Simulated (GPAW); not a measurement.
# Energy loss in Al at growing momentum

Aluminum (Al) in the cubic space group Fm3̄m; a = 4.050 Å. GPAW computed the loss function with PBE in the random-phase approximation, with local fields, on 21 × 21 × 21 k-points and with Lorentzian lines of 0.30 eV full width. Each curve belongs to one momentum that the fast electron hands over, and is widened by a Gaussian of 0.8 eV, much as a spectrometer would do.

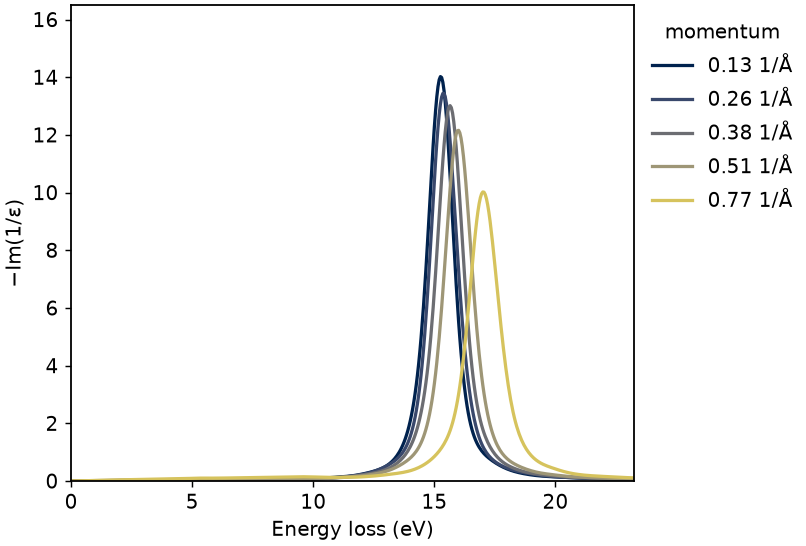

| momentum (1/Å) | highest point (eV) | its height |
| --- | --- | --- |
| 0.13 | 15.2 | 14.02 |
| 0.26 | 15.4 | 13.44 |
| 0.38 | 15.7 | 13.01 |
| 0.51 | 16.0 | 12.16 |
| 0.77 | 17.0 | 10.02 |

The highest point moves up with momentum, from 15.2 to 17.0 eV. Such a step can come from weight that passes from one maximum to another, rather than from one excitation that shifts. The momentum points along a body diagonal of the cube.

The run also holds a curve at 0.90 1/Å, not shown here.

Wall times in the study that this comes from, which may hold more runs than are used here (GPAW, PBE, Al, 1 atom, cutoff 500 eV), all on 1 thread of Arm Neoverse V2, shared host:

| run | k-mesh | local-field cutoff | wall time |
| --- | --- | --- | --- |
| SCF | 9×9×9 | – | 2.4 s |
| states at fixed density | 21×21×21 | – | 25 s |
| loss spectrum | 21×21×21 | 50 eV | 48 s |

Each time is that of one step. Some steps read the files of earlier runs, which need not all be listed here.
